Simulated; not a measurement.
# Ca: a phonon dispersion with imaginary modes

Ca, cubic, space group Pm3̄m (No. 221), a = 3.353 Å. The plot shows phonons computed with LDA from force constants that density-functional perturbation theory gave on 4 × 4 × 4 wavevectors (a plane-wave cutoff of 816 eV and 12 × 12 × 12 k-points), at the computed lattice constants.

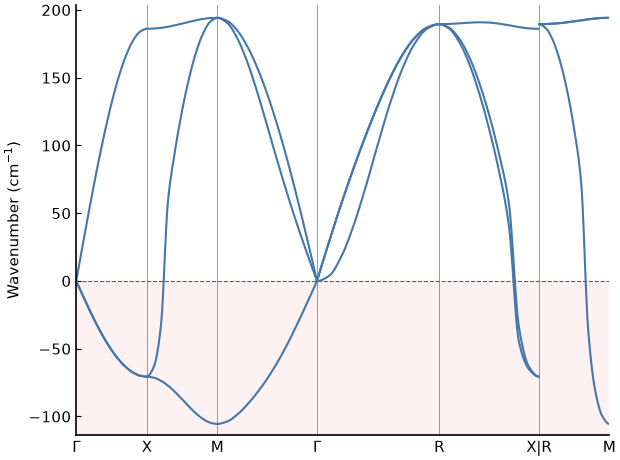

Imaginary frequencies are drawn below zero, as usual. Two branches dip below zero; the softest mode has 106i cm⁻¹, at M. A static lattice of this kind isn't a minimum of the energy with LDA: displacing the atoms along the softest mode lowers it. Interpolated over the whole Brillouin zone, roughly 23 % of the modes are imaginary. Whether the structure survives at higher temperature isn't settled by this: that takes anharmonic calculations.

Ca normally takes another structure (Fm3̄m).

The underlying crystal structure is not the ambient form of Ca, or its cell was measured under non-ambient conditions.

Cost of the run (DFPT phonons, LDA, Ca, 1 atom, k-mesh 12×12×12, cutoff 816.3 eV, q-mesh 4×4×4): 3.5 min of wall time on 2 threads of Arm Neoverse V1, shared host.
